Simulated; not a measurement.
## BaHg (Pm-3m): heat capacity C_V against temperature, fitted and tested on a withheld row

System: BaHg (Pm-3m), 1 Ba and 1 Hg in the cell. Cell as run: a = 4.088, b = 4.088, c = 4.088 Å, angles 90.0, 90.0, 90.0°, 2 atoms. From the study “Lattice dynamics of BaHg (Pm-3m)”.

Method: DFT PBEsol, scalar-relativistic, plane waves, PAW; PAW set soft_1. Settings shared by all rows: cutoff 420 eV, 12×12×12 k-mesh, 4×4×4 q-mesh, Methfessel-Paxton occupations, smearing width 0.2 eV, PAW set soft 1. Spin-orbit coupling is left out, which can matter for the heavy elements here. These are harmonic frequencies at zero temperature: anharmonic shifts, linewidths and thermal expansion are left out.

Harmonic thermodynamic functions per atom, from the density of states. Interpolated from a 4×4×4 q mesh.

The table, with one value held back:

```csv
temperature (K),heat capacity C_V (J/mol-atom/K)
0,0.00
50,19.93
100,23.50
200,24.57
300,?
400,24.85
500,24.88
600,24.90
700,24.91
800,24.92
900,24.92
1000,24.92
```

Q: Choose a law, fit it, and give the withheld heat capacity C_V (temperature = 300 K).

**Law.** At high temperature the harmonic heat capacity approaches 3R as C_V = 3R (1 − Θ²/20T² + b/T⁴), a parabola in 1/T², with Θ the second-moment Debye temperature. Only rows above 0.85 × 3R are used. In symbols, C_V = c0 + c1 w + c2 w², w = 10⁴/T², with heat capacity C_V in J/mol-atom/K.

**Fit.** Least squares on 9 rows gives c0 = 24.9399, c1 = -1.4879 and c2 = 0.047897.

```csv
temperature (K),w,computed,fit,computed − fit
100,1,23.50,23.500,0.000
200,0.25,24.57,24.571,-0.001
400,0.0625,24.85,24.847,0.003
500,0.04,24.88,24.880,0.000
600,0.027778,24.90,24.899,0.001
700,0.020408,24.91,24.910,0.000
800,0.015625,24.92,24.917,0.003
900,0.012346,24.92,24.922,-0.002
1000,0.01,24.92,24.925,-0.005
```

The intercept, 24.94, stands against 3R = 24.94 J/(mol K). From the linear term, Θ = √(−20 × 10⁴ c1 / c0) = 109 K.

**Prediction.** At temperature = 300 K, w = 0.11111, so the law predicts 24.775 J/mol-atom/K. The computed value is 24.77 J/mol-atom/K, within one unit of its last digit of the prediction. The row lies between fitted rows, so this is an interpolation. The miss is of the size of the rounding of the printed values.

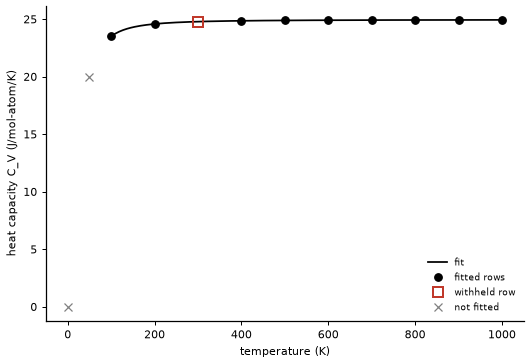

The rows, the fitted law and the withheld row.

Cost of the run (DFPT phonons, PBEsol, BaHg, 2 atoms, k-mesh 12×12×12, cutoff 420 eV, q-mesh 4×4×4): 9.8 min of wall time on 4 threads of Arm Neoverse V1, shared host.

[Logs are printed without paths, hosts, clocks, repeated set-up lines and the standing remarks that a program may print on its own settings, such as how far it seeks lower states.]

[Hosts, paths, dates, database ids (printed as entryN), source tags and the programs' standing remarks are cut or masked in the printed files.]
